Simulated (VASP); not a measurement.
**BaCuC: structure and properties in VASP**

Wanted: the relaxed cell of BaCuC and its properties. The steps: rough relaxation of the start cell, relaxing cell and atoms (LDA), single point with fields (LDA), bands along the symmetry lines (LDA), total and projected DOS (LDA), bands along the symmetry lines (HSE06) and bands along the symmetry lines (LDA + SOC). The cell is invented: it takes the structure of a Materials Project entry for BaCuGe (space group 187 there), with some of its atoms replaced by other elements, volume scaled by an estimate. It may not be a known or stable phase.

Program: VASP 6.6.1. Level of theory: LDA; plane waves and PAW (Ba_sv, Cu, C), in the first sound run; inputs show where later runs differ. Results are calculated unless marked as measured.

### Step 1. The starting structure

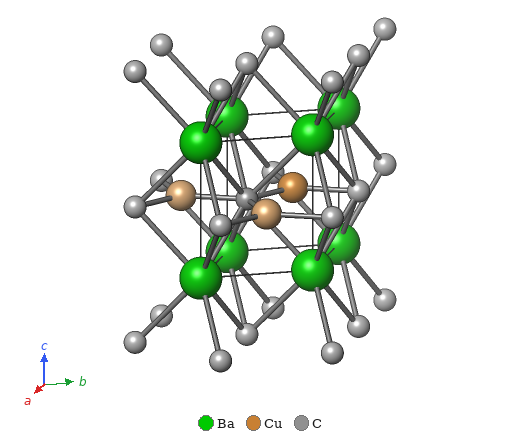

The cell as given, slightly off an axis (barium green, copper orange, carbon grey). Some periodic images of atoms are drawn too.

Coordinates:

```cif
data_structure
_symmetry_space_group_name_H-M 'P-6m2'
_symmetry_Int_Tables_number 187
_cell_length_a 4.2357
_cell_length_b 4.2357
_cell_length_c 5.0472
_cell_angle_alpha 90.000
_cell_angle_beta 90.000
_cell_angle_gamma 120.000
_cell_volume 78.42
loop_
_atom_site_label
_atom_site_type_symbol
_atom_site_symmetry_multiplicity
_atom_site_Wyckoff_symbol
_atom_site_fract_x
_atom_site_fract_y
_atom_site_fract_z
_atom_site_occupancy
Ba1 Ba 1 a 0.00000 0.00000 0.00000 1
Cu1 Cu 1 d 0.33333 0.66667 0.50000 1
C1 C 1 f 0.66667 0.33333 0.50000 1
```

### Step 2. Rough relaxation of the start cell

The start is only an estimate, so a cheap relaxation brings it near a minimum before any careful run. LDA, the lowest rung, knows the local density alone.

INCAR

```
SYSTEM = BaCuC
PREC = Normal
ENCUT = 520
EDIFF = 1E-05
NELM = 60
ISMEAR = -1
SIGMA = 0.05
LREAL = .FALSE.
ALGO = Fast
GGA = CA
NBANDS = 18
LASPH = .TRUE.
LORBIT = 11
LWAVE = .FALSE.
LCHARG = .FALSE.
IBRION = 2
NSW = 40
ISIF = 3
EDIFFG = -0.04
```

POSCAR

```
BaCuC
1.0
    4.2357450000      0.0000000000      0.0000000000
   -2.1178730000      3.6682630000      0.0000000000
    0.0000000000      0.0000000000      5.0472000000
Ba Cu C
1 1 1
Direct
    0.0000000000      0.0000000000      0.0000000000
    0.3333333300      0.6666666700      0.5000000000
    0.6666666700      0.3333333300      0.5000000000
```

KPOINTS

```
Automatic mesh
0
Gamma
5 5 3
0 0 0
```

The projector-augmented-wave data sets are Ba_sv, Cu and C (LDA family, release 64).

Launch:

```bash
$ mpirun -np 1 vasp_std
```

The program printed:

```text
[banner, memory and clock lines left out]
running    1 mpi-ranks, on    1 nodes
 distrk:  each k-point on    1 cores,    1 groups
 distr:  one band on    1 cores,    1 groups

 POSCAR found type information on POSCAR BaCuC
 POSCAR found :  3 types and       3 ions
 LDA part: xc-table for (Slater(with rela. corr.)+CA(PZ))
 , standard interpolation
 POSCAR, INCAR and KPOINTS ok, starting setup
 FFT: planning ... GRIDC
 FFT: planning ... GRID_SOFT
 FFT: planning ... GRID
 WAVECAR not read
 entering main loop
       N       E                     dE             d eps       ncg     rms          rms(c)
DAV:   1     0.173746919134E+03    0.17375E+03   -0.10791E+04   360   0.142E+03
DAV:   2     0.613703298751E+00   -0.17313E+03   -0.16647E+03   392   0.295E+02
DAV:   3    -0.153518639998E+02   -0.15966E+02   -0.15342E+02   504   0.987E+01
DAV:   4    -0.163360895371E+02   -0.98423E+00   -0.97165E+00   568   0.210E+01
DAV:   5    -0.163674910874E+02   -0.31402E-01   -0.31312E-01   496   0.323E+00    0.163E+01
RMM:   6    -0.215326241613E+02   -0.51651E+01   -0.72083E+01   408   0.109E+02    0.163E+01
RMM:   7    -0.139537114648E+02    0.75789E+01   -0.26123E+01   390   0.659E+01    0.557E+00
RMM:   8    -0.133936401837E+02    0.56007E+00   -0.24978E+00   401   0.191E+01    0.266E+00
RMM:   9    -0.132972689087E+02    0.96371E-01   -0.78354E-01   416   0.402E+00    0.183E+00
RMM:  10    -0.132953347955E+02    0.19341E-02   -0.57107E-01   437   0.821E+00    0.135E+00
RMM:  11    -0.133018451891E+02   -0.65104E-02   -0.11548E-01   457   0.171E+00    0.155E+00
RMM:  12    -0.132615156483E+02    0.40330E-01   -0.47523E-02   378   0.262E+00    0.343E-01
RMM:  13    -0.132610001538E+02    0.51549E-03   -0.34289E-02   414   0.828E-01    0.751E-02
RMM:  14    -0.132610997040E+02   -0.99550E-04   -0.49141E-03   452   0.494E-01    0.629E-02
RMM:  15    -0.132611749542E+02   -0.75250E-04   -0.15848E-03   456   0.198E-01    0.506E-02
RMM:  16    -0.132612009705E+02   -0.26016E-04   -0.57193E-04   448   0.110E-01    0.342E-02
RMM:  17    -0.132612164907E+02   -0.15520E-04   -0.31900E-04   409   0.814E-02    0.216E-02
RMM:  18    -0.132612220433E+02   -0.55525E-05   -0.17552E-04   402   0.565E-02    0.641E-03
RMM:  19    -0.132612341178E+02   -0.12074E-04   -0.12899E-04   333   0.415E-02    0.656E-03
RMM:  20    -0.132612407148E+02   -0.65970E-05   -0.73445E-05   309   0.388E-02
   1 F= -.13261241E+02 E0= -.13247714E+02  d E =-.132612E+02
 curvature:   0.00 expect dE= 0.000E+00 dE for cont linesearch  0.000E+00
 trial: gam= 0.00000 g(F)=  0.772E-45 g(S)=  0.244E+01 ort = 0.000E+00 (trialstep = 0.100E+01)
 search vector abs. value=  0.244E+01
 bond charge predicted
       N       E                     dE             d eps       ncg     rms          rms(c)
DAV:   1    -0.936428350380E+02   -0.80382E+02   -0.94819E+02   394   0.415E+02    0.924E+01
RMM:   2     0.135116207786E+03    0.22876E+03    0.10182E+03   547   0.866E+02    0.181E+01
RMM:   3     0.191040708570E+03    0.55925E+02    0.30175E+02   500   0.311E+02    0.435E+01
RMM:   4     0.242481096296E+03    0.51440E+02    0.44272E+01   523   0.195E+02    0.372E+01
RMM:   5     0.277831171539E+03    0.35350E+02   -0.76424E+01   535   0.976E+01    0.355E+01
RMM:   6     0.267523228345E+03   -0.10308E+02   -0.65729E+01   578   0.503E+01    0.445E+01
RMM:   7     0.284846777644E+03    0.17324E+02   -0.65602E+01   534   0.551E+01    0.683E+01
RMM:   8     0.288494438150E+03    0.36477E+01   -0.82344E+01   561   0.527E+01    0.137E+02
RMM:   9     0.283762726120E+03   -0.47317E+01   -0.46851E+01   603   0.349E+01    0.227E+02
RMM:  10     0.267066229517E+03   -0.16696E+02   -0.12882E+02   581   0.694E+01    0.420E+02
RMM:  11     0.261088870778E+03   -0.59774E+01   -0.36668E+01   606   0.424E+01    0.501E+02
RMM:  12     0.261574995387E+03    0.48612E+00    0.22113E+00   611   0.350E+01    0.533E+02
RMM:  13     0.262591808293E+03    0.10168E+01    0.32580E-01   605   0.280E+01    0.553E+02
RMM:  14     0.264565972830E+03    0.19742E+01    0.13190E+00   601   0.250E+01    0.556E+02
RMM:  15     0.262606126350E+03   -0.19598E+01   -0.51569E+00   601   0.227E+01    0.555E+02
RMM:  16     0.262930312958E+03    0.32419E+00    0.83801E-01   605   0.211E+01    0.559E+02
RMM:  17     0.252988630286E+03   -0.99417E+01   -0.10933E+01   602   0.287E+01    0.605E+02
RMM:  18     0.256217888577E+03    0.32293E+01    0.25693E+00   594   0.219E+01    0.606E+02
RMM:  19     0.268226457976E+03    0.12009E+02   -0.23176E-01   574   0.248E+01    0.565E+02
RMM:  20     0.266383619258E+03   -0.18428E+01   -0.20050E+00   589   0.182E+01    0.569E+02
RMM:  21     0.262151978029E+03   -0.42316E+01   -0.53570E+00   581   0.185E+01    0.574E+02
RMM:  22     0.260740998492E+03   -0.14110E+01   -0.73849E+00   579   0.192E+01    0.542E+02
RMM:  23     0.254642354074E+03   -0.60986E+01   -0.69570E+00   589   0.195E+01    0.535E+02
RMM:  24     0.248474194037E+03   -0.61682E+01   -0.69458E+00   608   0.201E+01    0.536E+02
RMM:  25     0.241119829299E+03   -0.73544E+01   -0.10509E+01   598   0.226E+01    0.494E+02
RMM:  26     0.241116088767E+03   -0.37405E-02    0.48420E-01   598   0.189E+01    0.481E+02
RMM:  27     0.261514827516E+03    0.20399E+02   -0.13502E+01   604   0.318E+01    0.317E+02
RMM:  28     0.262479477125E+03    0.96465E+00   -0.46444E+00   608   0.206E+01    0.272E+02
RMM:  29     0.266883076632E+03    0.44036E+01   -0.12533E+00   606   0.194E+01    0.237E+02
RMM:  30     0.270114914111E+03    0.32318E+01   -0.26429E+00   604   0.177E+01    0.202E+02
[...]
RMM:  49     0.291678493370E+03    0.16874E-01    0.17352E-01   583   0.943E+00    0.930E+01
RMM:  50     0.291589243641E+03   -0.89250E-01    0.38952E-01   596   0.896E+00    0.114E+02
RMM:  51     0.291558625927E+03   -0.30618E-01    0.84525E-01   607   0.817E+00    0.130E+02
RMM:  52     0.291480495294E+03   -0.78131E-01    0.24505E-02   592   0.790E+00    0.138E+02
RMM:  53     0.291445560624E+03   -0.34935E-01   -0.11723E-01   596   0.708E+00    0.143E+02
RMM:  54     0.291462788196E+03    0.17228E-01    0.72265E-02   591   0.657E+00    0.147E+02
RMM:  55     0.291449125685E+03   -0.13663E-01   -0.50189E-02   599   0.626E+00    0.151E+02
RMM:  56     0.291557650007E+03    0.10852E+00    0.29761E-01   580   0.622E+00    0.150E+02
RMM:  57     0.291891075687E+03    0.33343E+00    0.70757E-01   600   0.672E+00    0.142E+02
RMM:  58     0.291959073827E+03    0.67998E-01    0.23011E-01   605   0.614E+00    0.143E+02
RMM:  59     0.291999309020E+03    0.40235E-01    0.17981E-01   550   0.583E+00    0.145E+02
RMM:  60     0.292158593639E+03    0.15928E+00    0.38877E-01   595   0.604E+00
|                                                                             |
|           W    W    AA    RRRRR   N    N  II  N    N   GGGG   !!!           |
|           W    W   A  A   R    R  NN   N  II  NN   N  G    G  !!!           |
|           W    W  A    A  R    R  N N  N  II  N N  N  G       !!!           |
|           W WW W  AAAAAA  RRRRR   N  N N  II  N  N N  G  GGG   !            |
|           WW  WW  A    A  R   R   N   NN  II  N   NN  G    G                |
|           W    W  A    A  R    R  N    N  II  N    N   GGGG   !!!           |
|                                                                             |
|     The electronic self-consistency was not achieved in the given           |
|     number of steps (NELM). The forces and other quantities evaluated       |
|     might not be reliable so examine the results carefully. If you find     |
|     spurious results, we suggest increasing NELM, if you were close to      |
|     convergence or switching to a different ALGO or adjusting the           |
|     density mixing parameters otherwise.                                    |
|                                                                             |

   2 F= 0.29215859E+03 E0= 0.29216477E+03  d E =0.305420E+03
[...]
|     The electronic self-consistency was not achieved in the given           |
[... from here on, the cycles between the ionic steps are left out ...]
   3 F= -.11894474E+02 E0= -.11890921E+02  d E =0.136677E+01
   4 F= -.14032057E+02 E0= -.14019482E+02  d E =-.770816E+00
   5 F= -.14686583E+02 E0= -.14674454E+02  d E =-.142534E+01
   6 F= -.14933340E+02 E0= -.14921057E+02  d E =-.167210E+01
   7 F= -.15029351E+02 E0= -.15016977E+02  d E =-.176811E+01
   8 F= -.15069380E+02 E0= -.15056959E+02  d E =-.180814E+01
   9 F= -.15087251E+02 E0= -.15074811E+02  d E =-.182601E+01
  10 F= -.15151812E+02 E0= -.15139351E+02  d E =-.645608E-01
  11 F= -.15186393E+02 E0= -.15173289E+02  d E =-.991418E-01
  12 F= -.15157373E+02 E0= -.15142293E+02  d E =-.701220E-01
  13 F= -.15192128E+02 E0= -.15178405E+02  d E =-.104878E+00
  14 F= -.15191996E+02 E0= -.15178353E+02  d E =-.104746E+00
  15 F= -.15193957E+02 E0= -.15180435E+02  d E =-.196024E-02
  16 F= -.15194128E+02 E0= -.15180585E+02  d E =-.213185E-02
 curvature:  -0.43 expect dE=-0.269E-03 dE for cont linesearch -0.827E-04
 ZBRENT: interpolating
 opt :   0.8137  next Energy=   -15.194207 (dE=-0.221E-02)
 bond charge predicted
       N       E                     dE             d eps       ncg     rms          rms(c)
DAV:   1    -0.151952898528E+02   -0.11626E-02   -0.25220E-02   392   0.288E+00    0.299E-01
RMM:   2    -0.151953483151E+02   -0.58462E-04   -0.10611E-02   364   0.153E+00    0.266E-01
RMM:   3    -0.151941275050E+02    0.12208E-02   -0.34817E-03   368   0.980E-01    0.863E-02
RMM:   4    -0.151940402812E+02    0.87224E-04   -0.41220E-04   409   0.218E-01    0.154E-02
RMM:   5    -0.151940504359E+02   -0.10155E-04   -0.14294E-04   351   0.112E-01    0.171E-02
RMM:   6    -0.151940510073E+02   -0.57141E-06   -0.19657E-05   274   0.383E-02
  17 F= -.15194051E+02 E0= -.15180486E+02  d E =-.205452E-02
 curvature:  -0.41 expect dE=-0.435E-04 dE for cont linesearch -0.182E-04
 trial: gam=-0.05252 g(F)=  0.380E-43 g(S)=  0.107E-03 ort = 0.423E-03 (trialstep = 0.119E+01)
 search vector abs. value=  0.736E-04
 reached required accuracy - stopping structural energy minimisation
```

The job ended after 3.2 min (1 MPI rank of AMD EPYC 7R43, shared host; peak memory 0.13 GiB).

The logs omit lines about the potential files and the build; timing stands in the text.

From OUTCAR (step 2):

```text
ion  position               nearest neighbor table
   1  0.000  0.000  0.000-   2 3.51   2 3.51   2 3.51   2 3.51   2 3.51   2 3.51
   2  0.333  0.667  0.500-   1 3.51   1 3.51   1 3.51   1 3.51   1 3.51   1 3.51
   3  0.667  0.333  0.500-

  LATTYP: Found a hexagonal cell.
 ALAT       =     4.2357450000
 C/A-ratio  =     1.1915731471

 Subroutine GETGRP returns: Found 12 space group operations
 (whereof 12 operations were pure point group operations)

The static configuration has the point symmetry D_3h.

 Found     10 irreducible k-points:

   k-points           NKPTS =     10   k-points in BZ     NKDIM =     10   number of bands    NBANDS=     18

   dimension x,y,z NGX =    24 NGY =   24 NGZ =   28
   dimension x,y,z NGXF=    48 NGYF=   48 NGZF=   56

   ENCUT  =  520.0 eV  38.22 Ry    6.18 a.u.   7.88  7.88  9.38*2*pi/ulx,y,z

   NELECT =      25.0000    total number of electrons

 k-points in reciprocal lattice and weights: Automatic mesh
   0.00000000  0.00000000  0.00000000       0.013
   0.20000000  0.00000000  0.00000000       0.080
   0.40000000  0.00000000  0.00000000       0.080
   0.20000000  0.20000000  0.00000000       0.080
   0.40000000  0.20000000  0.00000000       0.080
   0.00000000  0.00000000  0.33333333       0.027
   0.20000000  0.00000000  0.33333333       0.160
   0.40000000  0.00000000  0.33333333       0.160
   0.20000000  0.20000000  0.33333333       0.160
   0.40000000  0.20000000  0.33333333       0.160

 average (electrostatic) potential at core
       1 -33.5449       2 -67.4220       3 -53.6533

 E-fermi :   4.8307

 k-point     1 :       0.0000    0.0000    0.0000
  band No.  band energies     occupation
    ...
      7       0.7030      2.00000
      8       1.3643      2.00000
      9       1.7668      2.00000
     10       1.7668      2.00000
     11       4.6354      1.96051
     12       5.4732      0.00001
     13       6.0394      0.00000
     14       6.0394      0.00000
     15       8.0678      0.00000
     16       9.2311      0.00000
    ...

 k-point     2 :       0.2000    0.0000    0.0000
  band No.  band energies     occupation
    ...
      8       1.5671      2.00000
      9       1.6569      2.00000
     10       1.7249      2.00000
     11       4.1666      2.00000
     12       4.3869      1.99972
     13       5.7765      0.00000
     14       6.2925      0.00000
     15       8.3703      0.00000
     16       9.7728      0.00000
     17       9.9165      0.00000
    ...

 k-point     3 :       0.4000    0.0000    0.0000
  band No.  band energies     occupation
    ...
      8       1.4052      2.00000
      9       1.6572      2.00000
     10       1.6589      2.00000
     11       2.5710      2.00000
     12       3.8444      2.00000
     13       4.9145      0.31533
     14       5.5884      0.00000
     15       8.5629      0.00000
     16      10.5106      0.00000
     17      10.6259      0.00000
    ...

  Total        0.0362160      0.0362160     -0.0634847     -0.0000000      0.0000000      0.0000000
  in kB        1.1432878      1.1432879     -2.0041222     -0.0000001      0.0000000      0.0000000
  external PRESSURE =       0.0941512 kB  Pullay stress =       0.0000000 kB

  energy-cutoff  :      520.00
  volume of cell :       50.75
      direct lattice vectors                 reciprocal lattice vectors
     3.591015957  0.000000072 -0.000000000     0.278472722  0.160776328 -0.000000000
    -1.795508340  3.109911144  0.000000000    -0.000000006  0.321552592 -0.000000000
     0.000000000  0.000000000  4.544541223     0.000000000 -0.000000000  0.220044214

 POSITION                                       TOTAL-FORCE (eV/Angst)
 -----------------------------------------------------------------------------------
     -0.00000      0.00000      0.00000        -0.000000      0.000000     -0.000000
     -0.00000      2.07327      2.27227         0.000000     -0.000000      0.000000
      1.79551      1.03664      2.27227        -0.000000      0.000000     -0.000000
 -----------------------------------------------------------------------------------
    total drift:                                0.000003     -0.000001     -0.000000

  FREE ENERGIE OF THE ION-ELECTRON SYSTEM (eV)
  ---------------------------------------------------
  free  energy   TOTEN  =       -15.1940510073 eV

  energy  without entropy=      -15.1669200766  energy(sigma->0) =      -15.18048554

 reached required accuracy - stopping structural energy minimisation

 total charge
# of ion       s       p       d       tot
------------------------------------------
    1        2.040   5.555   0.548   8.142
    2        0.542   0.437   9.119  10.097
    3        0.870   1.321   0.000   2.191
--------------------------------------------------
tot          3.451   7.312   9.667  20.431

[... 3 further parts left out ...]
```

CONTCAR:

```
BaCuC
   1.00000000000000
     3.5910159573301739    0.0000000721401350   -0.0000000000000000
    -1.7955083400841505    3.1099111435239406    0.0000000000000000
     0.0000000000000000    0.0000000000000000    4.5445412231245719
  Ba              Cu              C
     1     1     1
Direct
     0.0000000000000000    0.0000000000000000    0.0000000000000000
     0.3333333300000021    0.6666666699999979    0.5000000000000000
     0.6666666699999979    0.3333333300000021    0.5000000000000000
```

This run has no spin polarisation. Its electron count is odd, so without a moment it is a metal by construction. The k-mesh is coarse for a metal. Harder data sets than Ba_sv exist (the GW ones), and pressures, volumes and forces can shift noticeably with them. This relaxation is a rough one on cheap settings, only to bring the start near its minimum. After so large a change of volume the plane waves of the start cell no longer fit, so the final stress carries a basis-set error. The run keeps the 12 symmetry operations of its start, so it cannot find a distortion of lower symmetry.

The steps of the relaxation:

```
step  energy less that of the first step (eV)  largest force (eV/Å)  pressure (GPa)  volume (Å³)
   1                                   0.0000                0.0000          -14.52        78.42
   2                                 305.4198                0.0000           84.24        54.49
   3                                   1.3668                0.0000          -12.72        73.26
   4                                  -0.7708                0.0000          -14.04        69.88
   5                                  -1.4253                0.0000          -12.01        61.87
   6                                  -1.6721                0.0000           -9.08        58.10
   7                                  -1.7681                0.0000           -7.27        56.27
   8                                  -1.8081                0.0000           -6.27        55.37
   9                                  -1.8260                0.0000           -5.79        54.93
  10                                  -1.8906                0.0000           -4.20        53.39
  11                                  -1.9252                0.0000           -1.95        51.89
  12                                  -1.8961                0.0000            3.51        48.95
  13                                  -1.9309                0.0000           -0.40        51.09
  14                                  -1.9308                0.0000           -0.77        51.17
  15                                  -1.9327                0.0000            0.48        50.51
  16                                  -1.9329                0.0000            0.35        50.66
  17                                  -1.9328                0.0000            0.01        50.75
```

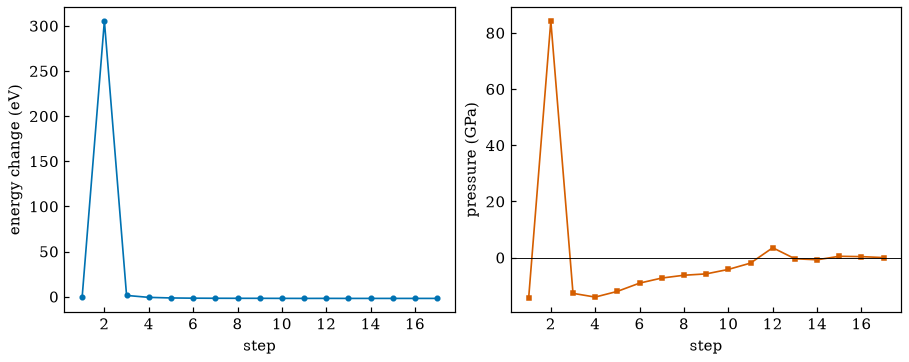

Energy and pressure along the relaxation.

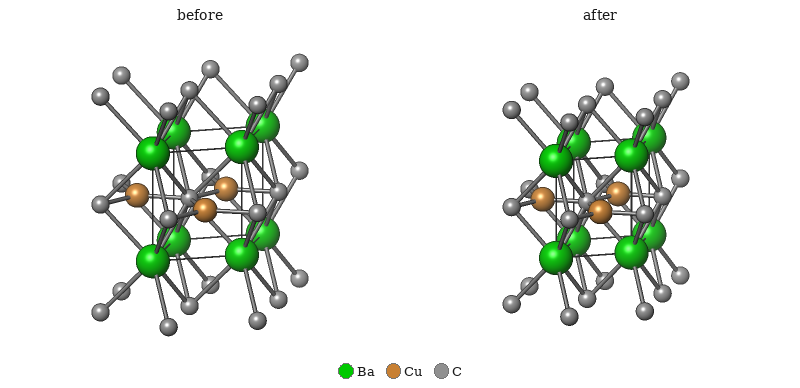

Before and after, at one scale.

```
     cell as run  before  after   change
           a (Å)   4.236  3.591  -15.2 %
           b (Å)   4.236  3.591  -15.2 %
           c (Å)   5.047  4.545  -10.0 %
volume (Å³/atom)   26.14  16.92  -35.3 %
```

The relaxed structure:

```cif
data_structure
_symmetry_space_group_name_H-M 'P 1'
_symmetry_Int_Tables_number 1
_cell_length_a 3.5910
_cell_length_b 3.5910
_cell_length_c 4.5445
_cell_angle_alpha 90.000
_cell_angle_beta 90.000
_cell_angle_gamma 120.000
_cell_volume 50.75
loop_
_atom_site_label
_atom_site_type_symbol
_atom_site_fract_x
_atom_site_fract_y
_atom_site_fract_z
_atom_site_occupancy
Ba1 Ba 0.00000 0.00000 0.00000 1
Cu2 Cu 0.33333 0.66667 0.50000 1
C3 C 0.66667 0.33333 0.50000 1
```

Numbers from this step:

```
electrons                       : 25
bands                           : 18
irreducible k-points            : 10
symmetry operations             : 12
free energy (TOTEN)             : -15.19 eV
energy at zero smearing         : -15.18 eV
Fermi energy                    : 4.831 eV
pressure                        : 0.009415 GPa
metallic                        : yes
SCF cycles over all ionic steps : 307
```

It ends with forces that vanish by symmetry and a pressure of 0.01 GPa.

[end of part 1 of 4]

[Lines on the potential files, build, host, timing and source positions are cut from VASP's logs without a mark.]

[Logs are printed without paths, hosts, clocks, repeated set-up lines and the standing remarks that a program may print on its own settings, such as how far it seeks lower states.]

[Hosts, paths, dates, database ids (printed as entryN), source tags and the programs' standing remarks are cut or masked in the printed files.]

[A measured line is paired with the nearest computed mode of its activity, which favours agreement.]

[In band tables of VASP the shares of atoms and orbitals are scaled to a sum of 1 inside the atoms' spheres.]
